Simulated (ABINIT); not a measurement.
# Band structure of KZnF₃

KZnF₃ (space group Pm3̄m, No. 221); a = 4.050 Å. The bands below were calculated in ABINIT with the LDA functional (a plane-wave cutoff of 980 eV). Dots are the computed points. Zero is the top of the valence band.

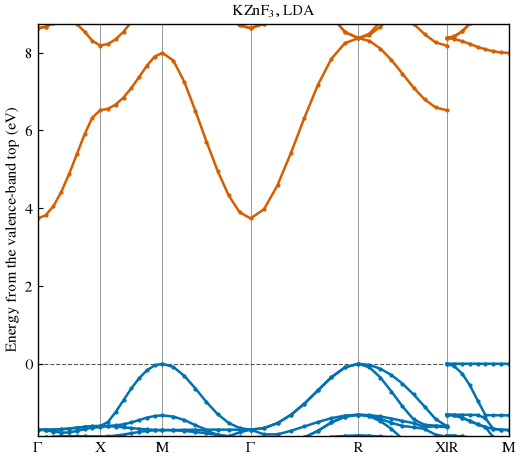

Along this path the valence-band top lies at R and the conduction-band bottom at Γ. The gap between them is 3.74 eV and indirect; the smallest vertical gap is 5.43 eV, at Γ. Another maximum, at M, lies only 2 meV lower. Gaps from LDA tend to fall short of measured ones, often by a third or more.

Wall times in the study that this comes from, which may hold more runs than are used here (ABINIT, LDA, KZnF3, 5 atoms, cutoff 36 Ha), all on 1 thread of Arm Neoverse V2, shared host:

| run | k-mesh | wall time |
| --- | --- | --- |
| SCF | 6×6×6 | 1.9 min |
| bands | – | 2.6 min |

Each time is that of one step. Some steps read the files of earlier runs, which need not all be listed here.
